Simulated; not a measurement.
# C₂H₃FOS: a spread of methods and bases

Aim: run C₂H₃FOS under a spread of inputs, and see what each costs and gives.

Method: the settings change from run to run; program: unnamed code, Gaussian basis.

## 1. The relaxed structure

The geometry comes from an earlier relaxation with PBE0-D4 in a triple-zeta def2 set; it is a stationary point, not always the lowest conformer.

8 atoms, charge 0, spin multiplicity 1.

Atoms are counted from 1 here; the program's logs count them from 0.

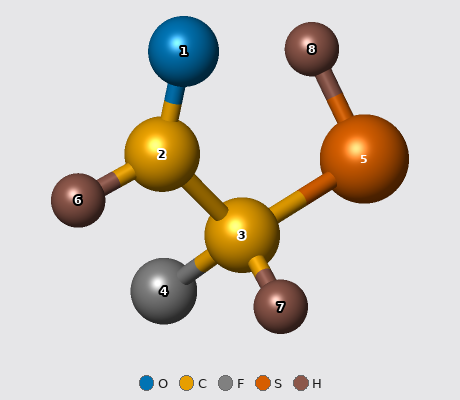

The structure; oxygen blue, carbon amber, fluorine grey, sulfur orange, hydrogen brown; atoms are numbered from 1 in the order of the file.

## 2. SPW92/6-31G

Contents of in.yaml:

```yaml
crystal:
  periodic: [false, false, false]
  atoms:
    - {symbol: O, position_ang: [-0.684543, 1.591532, -0.400234]}
    - {symbol: C, position_ang: [-0.094748, 0.916677, 0.387551]}
    - {symbol: C, position_ang: [0.443689, -0.484860, 0.122849]}
    - {symbol: F, position_ang: [0.077766, -1.229153, 1.233167]}
    - {symbol: S, position_ang: [-0.088816, -1.201814, -1.415814]}
    - {symbol: H, position_ang: [0.098062, 1.251002, 1.426365]}
    - {symbol: H, position_ang: [1.539069, -0.450276, 0.113266]}
    - {symbol: H, position_ang: [-1.198379, -0.450207, -1.522949]}
basis:
  gaussian: {orbitals: 6-31G}
hamiltonian: {xc: {name: SPW92}}
output: {forces: true}
```

Started as:

```bash
> dft run in.yaml --threads 2 --pin off --events-out ev --progress --plain --max-ram 4352MiB
```

Standard output:

```text
Functional definition: SPW92
  name "SPW92"
  cite "Dirac, Proc. Camb. Phil. Soc. 26, 376 (1930) doi:10.1017/S0305004100016108"
  cite "Slater, Phys. Rev. 81, 385 (1951) doi:10.1103/PhysRev.81.385"
  cite "Perdew & Wang, Phys. Rev. B 45, 13244 (1992) doi:10.1103/PhysRevB.45.13244"
  exchange = slater_x
  correlation = pw_c
640 factors; integrals over basis functions are off by at most 2.6e-4 eV
mean field evaluation 1: about -17625.2970 eV, gradient 4.3e1 eV
mean field evaluation 2: about -17611.3991 eV, gradient 9.4e1 eV
mean field evaluation 4: about -17628.8463 eV, gradient 4.4e0 eV
mean field evaluation 8: about -17628.8779 eV, gradient 3.9e-1 eV
mean field evaluation 16: about -17628.8783 eV, gradient 1.3e-4 eV
mean field -17628.87832128 eV, -647.8493290241 hartree, gradient 1.6e-5 eV, S^2 0.000000; 0 other end points of the search recorded, 0 dependent functions left out
the calculation of the forces begins
reference -17628.87834242 eV, -647.8493298010 hartree; 24, 24 occupied and 31, 31 virtual orbitals, 640 factors
Total energy: -17628.87834242 eV, -647.8493298010 hartree
Atom 0 at    -0.684543     1.591532    -0.400234 Å, force    -1.593189     1.685131    -2.182593 eV/Å
Atom 1 at    -0.094748     0.916677     0.387551 Å, force     1.445132    -1.881944     1.718820 eV/Å
Atom 2 at     0.443689    -0.484860     0.122849 Å, force     0.520960     1.244220     0.097437 eV/Å
Atom 3 at     0.077766    -1.229153     1.233167 Å, force    -0.526814    -0.755848     1.272218 eV/Å
Atom 4 at    -0.088816    -1.201814    -1.415814 Å, force     0.656639    -1.104366    -1.017170 eV/Å
Atom 5 at     0.098062     1.251002     1.426365 Å, force     0.114918    -0.009881     0.330515 eV/Å
Atom 6 at     1.539069    -0.450276     0.113266 Å, force     0.451473     0.068470    -0.121724 eV/Å
Atom 7 at    -1.198379    -0.450207    -1.522949 Å, force    -1.069117     0.754218    -0.097502 eV/Å
Dipole moment:     0.177871     0.180193     0.171915 e Å
```

Run time: 0.8 s. Hardware: 2 threads of Arm Neoverse V1, shared host.

Largest force 3.185 eV/Å, dipole 1.47 D.

## 3. revPBE0/cc-pVTZ

in.yaml: that of step 2 with these lines changed.

```diff
@@ -12,4 +12,4 @@
 basis:
-  gaussian: {orbitals: 6-31G}
-hamiltonian: {xc: {name: SPW92}}
+  gaussian: {orbitals: cc-pVTZ}
+hamiltonian: {xc: {name: revPBE0}}
 output: {forces: true}
```

Same command.

Standard output:

```text
Functional definition: revPBE0
  name "revPBE0"
  cite "Zhang & Yang, Phys. Rev. Lett. 80, 890 (1998) doi:10.1103/PhysRevLett.80.890"
  cite "Adamo & Barone, J. Chem. Phys. 110, 6158 (1999) doi:10.1063/1.478522"
  cite "Perdew, Burke & Ernzerhof, Phys. Rev. Lett. 77, 3865 (1996) doi:10.1103/PhysRevLett.77.3865"
  parameter a = 0.25
  parameter kappa = 1.245
  parameter beta = 0.06672455060314922
  exchange = (1 - a)*pbe_x(kappa = kappa, mu = beta*pi^2/3) + a*exact_x
  correlation = pbe_c(beta = beta)
1123 factors; their error is unknown
mean field evaluation 1: about -17716.3272 eV, gradient 4.1e1 eV
mean field evaluation 2: about -17712.5480 eV, gradient 6.3e1 eV
mean field evaluation 4: about -17719.2227 eV, gradient 3.3e0 eV
mean field evaluation 8: about -17719.2436 eV, gradient 7.0e-2 eV
mean field evaluation 16: about -17719.2507 eV, gradient 7.1e-5 eV
mean field -17719.25071717 eV, -651.1704533165 hartree, gradient 1.9e-5 eV, S^2 0.000000; 0 other end points of the search recorded, 0 dependent functions left out
the calculation of the forces begins
reference -17719.25074546 eV, -651.1704543563 hartree; 24, 24 occupied and 172, 172 virtual orbitals, 1123 factors
Total energy: -17719.25074546 eV, -651.1704543563 hartree
Atom 0 at    -0.684543     1.591532    -0.400234 Å, force    -0.142690     0.200973    -0.159759 eV/Å
Atom 1 at    -0.094748     0.916677     0.387551 Å, force     0.083938     0.003769     0.178634 eV/Å
Atom 2 at     0.443689    -0.484860     0.122849 Å, force     0.166151     0.021232     0.142365 eV/Å
Atom 3 at     0.077766    -1.229153     1.233167 Å, force    -0.020625    -0.087355     0.108064 eV/Å
Atom 4 at    -0.088816    -1.201814    -1.415814 Å, force    -0.031918    -0.141010    -0.230033 eV/Å
Atom 5 at     0.098062     1.251002     1.426365 Å, force     0.003182    -0.002689    -0.001425 eV/Å
Atom 6 at     1.539069    -0.450276     0.113266 Å, force    -0.012513    -0.002833    -0.010005 eV/Å
Atom 7 at    -1.198379    -0.450207    -1.522949 Å, force    -0.045525     0.007914    -0.027841 eV/Å
Dipole moment:     0.226931     0.084135     0.153563 e Å
```

It took 4.5 s on 2 threads of Arm Neoverse V1, shared host.

Largest force 0.294 eV/Å, dipole 1.38 D.

## 4. wB97X/def2-TZVPP

Options: unrestricted orbitals, density fitting with cc-pVTZ-jkfit.

in.yaml: that of step 3 with these lines changed.

```diff
@@ -12,4 +12,4 @@
 basis:
-  gaussian: {orbitals: cc-pVTZ}
-hamiltonian: {xc: {name: revPBE0}}
-output: {forces: true}
+  gaussian: {orbitals: def2-TZVPP, fitting: {mean_field: cc-pVTZ-jkfit}}
+magnetization: {spin_polarized: true, initial_magnetization: 0}
+hamiltonian: {xc: {name: wB97X}}
```

Launched as before.

Standard output:

```text
Functional definition: wB97X
  name "wB97X"
  cite "Chai & Head-Gordon, J. Chem. Phys. 128, 084106 (2008) doi:10.1063/1.2834918"
  cite "Becke, J. Chem. Phys. 107, 8554 (1997) doi:10.1063/1.475007"
  parameter omega = 0.3/bohr
  parameter cx = 0.157706
  parameter cx1 = 0.726479
  parameter cx2 = 1.04760
  parameter cx3 = -5.70635
  parameter cx4 = 13.2794
  parameter css1 = -4.33879
  parameter css2 = 18.2308
  parameter css3 = -31.7430
  parameter css4 = 17.2901
  parameter cos1 = 2.37031
  parameter cos2 = -11.3995
  parameter cos3 = 6.58405
  parameter cos4 = -3.78132
  # The coefficients of nought are those of the uniform gas.
  exchange = spin_sum(e_x_unif_sr(omega)*poly(b97_u_x, 1 - cx, cx1, cx2, cx3, cx4)) + cx*exact_x_sr(omega)
      + exact_x_lr(omega)
  correlation = spin_sum(e_c_pw_same_spin*poly(b97_u_same, 1, css1, css2, css3, css4))
      + integral(e_c_pw_opposite_spin*poly(b97_u_opposite, 1, cos1, cos2, cos3, cos4))
527 factors; integrals over basis functions are off by at most 1.3e0 eV
527 factors; integrals over basis functions are off by at most 4.6e-7 eV
mean field evaluation 1: about -17719.5291 eV, gradient 3.2e1 eV
mean field evaluation 2: about -17718.0180 eV, gradient 4.1e1 eV
mean field evaluation 4: about -17722.8793 eV, gradient 1.8e0 eV
mean field evaluation 8: about -17722.8928 eV, gradient 5.8e-2 eV
mean field evaluation 16: about -17722.8928 eV, gradient 7.9e-5 eV
mean field -17722.89280078 eV, -651.3042974204 hartree, gradient 7.9e-5 eV, S^2 0.000000; 0 other end points of the search recorded, 0 dependent functions left out
reference -17722.89277422 eV, -651.3042964445 hartree; 24, 24 occupied and 184, 184 virtual orbitals, 527 factors
Total energy: -17722.89277422 eV, -651.3042964445 hartree
```

It took 14 s on 2 threads of Arm Neoverse V1, shared host; peak memory 0.67 GiB.

⟨S²⟩ 0.000.

## 5. revPBE0/x2c-TZVPPall

Set apart from the defaults: coordinates scaled by 1.25, D3(BJ) with three-body dispersion, relativity set to scalar.

Contents of in.yaml:

```yaml
crystal:
  periodic: [false, false, false]
  atoms:
    - {symbol: O, position_ang: [-0.855679, 1.989415, -0.500293]}
    - {symbol: C, position_ang: [-0.118435, 1.145846, 0.484439]}
    - {symbol: C, position_ang: [0.554611, -0.606075, 0.153561]}
    - {symbol: F, position_ang: [0.097207, -1.536442, 1.541459]}
    - {symbol: S, position_ang: [-0.111019, -1.502268, -1.769767]}
    - {symbol: H, position_ang: [0.122577, 1.563753, 1.782956]}
    - {symbol: H, position_ang: [1.923836, -0.562845, 0.141583]}
    - {symbol: H, position_ang: [-1.497974, -0.562759, -1.903686]}
basis:
  gaussian: {orbitals: x2c-TZVPPall}
hamiltonian: {xc: {name: revPBE0}, dispersion: d3bjatm, pseudopotentials: {relativity: scalar}}
output: {forces: true}
```

Launched as before.

Standard output:

```text
Functional definition: revPBE0
  name "revPBE0"
  cite "Zhang & Yang, Phys. Rev. Lett. 80, 890 (1998) doi:10.1103/PhysRevLett.80.890"
  cite "Adamo & Barone, J. Chem. Phys. 110, 6158 (1999) doi:10.1063/1.478522"
  cite "Perdew, Burke & Ernzerhof, Phys. Rev. Lett. 77, 3865 (1996) doi:10.1103/PhysRevLett.77.3865"
  parameter a = 0.25
  parameter kappa = 1.245
  parameter beta = 0.06672455060314922
  exchange = (1 - a)*pbe_x(kappa = kappa, mu = beta*pi^2/3) + a*exact_x
  correlation = pbe_c(beta = beta)
1151 factors; their error is unknown
mean field evaluation 1: about -17739.7548 eV, gradient 5.5e1 eV
mean field evaluation 2: about -17652.4481 eV, gradient 1.9e2 eV
mean field evaluation 4: about -17744.9097 eV, gradient 1.5e1 eV
mean field evaluation 8: about -17745.2737 eV, gradient 5.1e-1 eV
mean field evaluation 16: about -17745.3094 eV, gradient 7.3e-3 eV
mean field -17745.30938325 eV, -652.1280916318 hartree, gradient 2.4e-5 eV, S^2 0.000000; 0 other end points of the search recorded, 0 dependent functions left out
the calculation of the forces begins
reference -17745.30941732 eV, -652.1280928836 hartree; 24, 24 occupied and 184, 184 virtual orbitals, 1151 factors
Total energy: -17745.62925635 eV, -652.1398467514 hartree
Relativity: scalar
Atom 0 at    -0.855679     1.989415    -0.500293 Å, force     5.694824    -6.646750     7.404090 eV/Å
Atom 1 at    -0.118435     1.145846     0.484439 Å, force    -3.473518     3.746630    -3.696542 eV/Å
Atom 2 at     0.554611    -0.606075     0.153561 Å, force     0.625874     0.160630     0.774499 eV/Å
Atom 3 at     0.097207    -1.536442     1.541459 Å, force     1.322190     2.799390    -4.067031 eV/Å
Atom 4 at    -0.111019    -1.502268    -1.769767 Å, force    -2.138939     3.625220     3.073904 eV/Å
Atom 5 at     0.122577     1.563753     1.782956 Å, force    -0.800742    -1.279361    -4.179622 eV/Å
Atom 6 at     1.923836    -0.562845     0.141583 Å, force    -4.544688    -0.309039     0.221448 eV/Å
Atom 7 at    -1.497974    -0.562759    -1.903686 Å, force     3.314998    -2.096721     0.469252 eV/Å
Dipole moment:     0.345173     0.115766     0.005128 e Å
```

It took 4.9 s on 2 threads of Arm Neoverse V1, shared host.

Largest force 11.464 eV/Å, dipole 1.75 D.

## 6. wPBEh/def2-SVP

This run has finite nuclei, high accuracy.

Contents of in.yaml:

```yaml
crystal:
  periodic: [false, false, false]
  atoms:
    - {symbol: O, position_ang: [-0.684543, 1.591532, -0.400234]}
    - {symbol: C, position_ang: [-0.094748, 0.916677, 0.387551]}
    - {symbol: C, position_ang: [0.443689, -0.484860, 0.122849]}
    - {symbol: F, position_ang: [0.077766, -1.229153, 1.233167]}
    - {symbol: S, position_ang: [-0.088816, -1.201814, -1.415814]}
    - {symbol: H, position_ang: [0.098062, 1.251002, 1.426365]}
    - {symbol: H, position_ang: [1.539069, -0.450276, 0.113266]}
    - {symbol: H, position_ang: [-1.198379, -0.450207, -1.522949]}
basis:
  gaussian: {orbitals: def2-SVP, nuclear_model: gaussian}
hamiltonian: {xc: {name: wPBEh}}
accuracy: high
output: {forces: true}
```

Launched as before.

Standard output:

```text
Functional definition: wPBEh
  name "wPBEh"
  cite "Heyd, Scuseria & Ernzerhof, J. Chem. Phys. 118, 8207 (2003) doi:10.1063/1.1564060"
  cite "Krukau, Vydrov, Izmaylov & Scuseria, J. Chem. Phys. 125, 224106 (2006) doi:10.1063/1.2404663"
  cite "Heyd & Scuseria, J. Chem. Phys. 120, 7274 (2004) doi:10.1063/1.1668634"
  cite "Ernzerhof & Perdew, J. Chem. Phys. 109, 3313 (1998) doi:10.1063/1.476928"
  cite "Perdew, Burke & Ernzerhof, Phys. Rev. Lett. 77, 3865 (1996) doi:10.1103/PhysRevLett.77.3865"
  parent pbe
  parameter a = 0.25
  parameter omega = 0.11/bohr
  exchange = wpbe_x - a*pbe_x_sr(omega) + a*exact_x_sr(omega)
  correlation = pbe_c
2028 factors; integrals over basis functions are off by at most 3.7e-9 eV
84 factors; integrals over basis functions are off by at most 2.3e-9 eV
mean field evaluation 1: about -17699.7621 eV, gradient 3.8e1 eV
mean field evaluation 2: about -17695.1104 eV, gradient 6.3e1 eV
mean field evaluation 4: about -17702.3981 eV, gradient 3.0e0 eV
mean field evaluation 8: about -17702.6858 eV, gradient 3.8e-1 eV
mean field evaluation 16: about -17702.6861 eV, gradient 1.1e-4 eV
mean field -17702.68611985 eV, -650.5617155929 hartree, gradient 2.4e-8 eV, S^2 0.000000; 0 other end points of the search recorded, 0 dependent functions left out
the calculation of the forces begins
reference -17702.68612240 eV, -650.5617156864 hartree; 24, 24 occupied and 65, 65 virtual orbitals, 2028 factors
Total energy: -17702.68612240 eV, -650.5617156864 hartree
Atom 0 at    -0.684543     1.591532    -0.400234 Å, force    -0.149505     0.127442    -0.199267 eV/Å
Atom 1 at    -0.094748     0.916677     0.387551 Å, force     0.055839    -0.135770    -0.137425 eV/Å
Atom 2 at     0.443689    -0.484860     0.122849 Å, force    -0.279085    -0.184116     0.415668 eV/Å
Atom 3 at     0.077766    -1.229153     1.233167 Å, force     0.038409     0.131919    -0.123670 eV/Å
Atom 4 at    -0.088816    -1.201814    -1.415814 Å, force     0.136925    -0.148883    -0.217535 eV/Å
Atom 5 at     0.098062     1.251002     1.426365 Å, force     0.083255     0.063986     0.305750 eV/Å
Atom 6 at     1.539069    -0.450276     0.113266 Å, force     0.301015     0.032916    -0.031995 eV/Å
Atom 7 at    -1.198379    -0.450207    -1.522949 Å, force    -0.186854     0.112506    -0.011527 eV/Å
Dipole moment:     0.204745     0.109172     0.135945 e Å
```

Run time: 6 s. Hardware: 2 threads of Arm Neoverse V1, shared host.

Largest force 0.533 eV/Å, dipole 1.29 D.

## 7. revPBE/cc-pVTZ

This run has atoms shaken by 0.15 Å.

Contents of in.yaml:

```yaml
crystal:
  periodic: [false, false, false]
  atoms:
    - {symbol: O, position_ang: [-0.548723, 1.290836, -0.397581]}
    - {symbol: C, position_ang: [0.126526, 1.078649, 0.682601]}
    - {symbol: C, position_ang: [0.492941, -0.352514, -0.048759]}
    - {symbol: F, position_ang: [0.007438, -1.191206, 1.341121]}
    - {symbol: S, position_ang: [-0.072645, -1.236480, -1.267573]}
    - {symbol: H, position_ang: [-0.076987, 1.257040, 1.680780]}
    - {symbol: H, position_ang: [1.553912, -0.403821, -0.014051]}
    - {symbol: H, position_ang: [-1.275062, -0.384925, -1.366598]}
basis:
  gaussian: {orbitals: cc-pVTZ}
hamiltonian: {xc: {name: revPBE}}
output: {forces: true}
```

Launched as before.

Standard output:

```text
Functional definition: revPBE
  name "revPBE"
  cite "Zhang & Yang, Phys. Rev. Lett. 80, 890 (1998) doi:10.1103/PhysRevLett.80.890"
  cite "Perdew, Burke & Ernzerhof, Phys. Rev. Lett. 77, 3865 (1996) doi:10.1103/PhysRevLett.77.3865"
  parameter kappa = 1.245
  parameter beta = 0.06672455060314922
  exchange = pbe_x(kappa = kappa, mu = beta*pi^2/3)
  correlation = pbe_c(beta = beta)
1089 factors; their error is unknown
mean field evaluation 1: about -17708.9659 eV, gradient 6.0e1 eV
mean field evaluation 2: about -17638.0548 eV, gradient 1.7e2 eV
mean field evaluation 4: about -17715.1775 eV, gradient 2.0e1 eV
mean field evaluation 8: about -17716.0522 eV, gradient 7.5e-1 eV
mean field evaluation 16: about -17716.0110 eV, gradient 1.3e-3 eV
mean field -17716.01100151 eV, -651.0513959619 hartree, gradient 5.2e-5 eV, S^2 0.000000; 0 other end points of the search recorded, 0 dependent functions left out
the calculation of the forces begins
reference -17716.01103986 eV, -651.0513973713 hartree; 24, 24 occupied and 172, 172 virtual orbitals, 1089 factors
Total energy: -17716.01103986 eV, -651.0513973713 hartree
Atom 0 at    -0.548723     1.290836    -0.397581 Å, force    -0.937060     5.547530     2.822335 eV/Å
Atom 1 at     0.126526     1.078649     0.682601 Å, force    -2.250734    -5.417030    -9.440896 eV/Å
Atom 2 at     0.492941    -0.352514    -0.048759 Å, force     3.431640     0.553710     8.350611 eV/Å
Atom 3 at     0.007438    -1.191206     1.341121 Å, force     0.646022     0.582450    -0.639970 eV/Å
Atom 4 at    -0.072645    -1.236480    -1.267573 Å, force    -3.419197    -0.008186    -3.571434 eV/Å
Atom 5 at    -0.076987     1.257040     1.680780 Å, force    -0.203049     1.123144     2.559666 eV/Å
Atom 6 at     1.553912    -0.403821    -0.014051 Å, force     1.444301    -0.785365     0.075755 eV/Å
Atom 7 at    -1.275062    -0.384925    -1.366598 Å, force     1.288077    -1.596252    -0.156068 eV/Å
Dipole moment:     0.173285     0.287294    -0.077133 e Å
```

It took 3 s on 2 threads of Arm Neoverse V1, shared host.

Largest force 11.115 eV/Å, dipole 1.65 D.

## 8. wB97X/6-31G

Options: the search for lower states set to full.

Contents of in.yaml:

```yaml
crystal:
  periodic: [false, false, false]
  atoms:
    - {symbol: O, position_ang: [-0.684543, 1.591532, -0.400234]}
    - {symbol: C, position_ang: [-0.094748, 0.916677, 0.387551]}
    - {symbol: C, position_ang: [0.443689, -0.484860, 0.122849]}
    - {symbol: F, position_ang: [0.077766, -1.229153, 1.233167]}
    - {symbol: S, position_ang: [-0.088816, -1.201814, -1.415814]}
    - {symbol: H, position_ang: [0.098062, 1.251002, 1.426365]}
    - {symbol: H, position_ang: [1.539069, -0.450276, 0.113266]}
    - {symbol: H, position_ang: [-1.198379, -0.450207, -1.522949]}
basis:
  gaussian: {orbitals: 6-31G}
hamiltonian: {xc: {name: wB97X}}
scf: {lower_state_search: full}
output: {forces: true}
```

The command is unchanged.

Standard output:

```text
Functional definition: wB97X
  name "wB97X"
  cite "Chai & Head-Gordon, J. Chem. Phys. 128, 084106 (2008) doi:10.1063/1.2834918"
  cite "Becke, J. Chem. Phys. 107, 8554 (1997) doi:10.1063/1.475007"
  parameter omega = 0.3/bohr
  parameter cx = 0.157706
  parameter cx1 = 0.726479
  parameter cx2 = 1.04760
  parameter cx3 = -5.70635
  parameter cx4 = 13.2794
  parameter css1 = -4.33879
  parameter css2 = 18.2308
  parameter css3 = -31.7430
  parameter css4 = 17.2901
  parameter cos1 = 2.37031
  parameter cos2 = -11.3995
  parameter cos3 = 6.58405
  parameter cos4 = -3.78132
  # The coefficients of nought are those of the uniform gas.
  exchange = spin_sum(e_x_unif_sr(omega)*poly(b97_u_x, 1 - cx, cx1, cx2, cx3, cx4)) + cx*exact_x_sr(omega)
      + exact_x_lr(omega)
  correlation = spin_sum(e_c_pw_same_spin*poly(b97_u_same, 1, css1, css2, css3, css4))
      + integral(e_c_pw_opposite_spin*poly(b97_u_opposite, 1, cos1, cos2, cos3, cos4))
640 factors; integrals over basis functions are off by at most 2.6e-4 eV
239 factors; integrals over basis functions are off by at most 3.7e-6 eV
mean field evaluation 1: about -17711.6429 eV, gradient 4.5e1 eV
mean field evaluation 2: about -17711.7383 eV, gradient 4.5e1 eV
mean field evaluation 4: about -17715.7508 eV, gradient 3.7e0 eV
mean field evaluation 8: about -17715.7879 eV, gradient 5.2e-1 eV
mean field evaluation 16: about -17715.7889 eV, gradient 3.0e-4 eV
mean field -17715.78893097 eV, -651.0432350203 hartree, gradient 7.8e-5 eV, S^2 0.000000; 0 other end points of the search recorded, 0 dependent functions left out
the calculation of the forces begins
reference -17715.78891143 eV, -651.0432343019 hartree; 24, 24 occupied and 31, 31 virtual orbitals, 640 factors
Total energy: -17715.78891143 eV, -651.0432343019 hartree
Atom 0 at    -0.684543     1.591532    -0.400234 Å, force    -1.360549     1.534237    -1.943399 eV/Å
Atom 1 at    -0.094748     0.916677     0.387551 Å, force     1.356542    -1.415197     2.221258 eV/Å
Atom 2 at     0.443689    -0.484860     0.122849 Å, force     1.155170     1.376521    -0.213898 eV/Å
Atom 3 at     0.077766    -1.229153     1.233167 Å, force    -0.545573    -0.927397     1.382282 eV/Å
Atom 4 at    -0.088816    -1.201814    -1.415814 Å, force     0.015455    -0.760328    -1.025958 eV/Å
Atom 5 at     0.098062     1.251002     1.426365 Å, force    -0.016565    -0.095876    -0.208472 eV/Å
Atom 6 at     1.539069    -0.450276     0.113266 Å, force    -0.054686     0.031443    -0.048221 eV/Å
Atom 7 at    -1.198379    -0.450207    -1.522949 Å, force    -0.549795     0.256597    -0.163592 eV/Å
Dipole moment:     0.209541     0.189562     0.186783 e Å
```

Wall time 3.6 s (2 threads of Arm Neoverse V1, shared host).

Largest force 2.963 eV/Å, dipole 1.63 D.

[end of part 1 of 2]
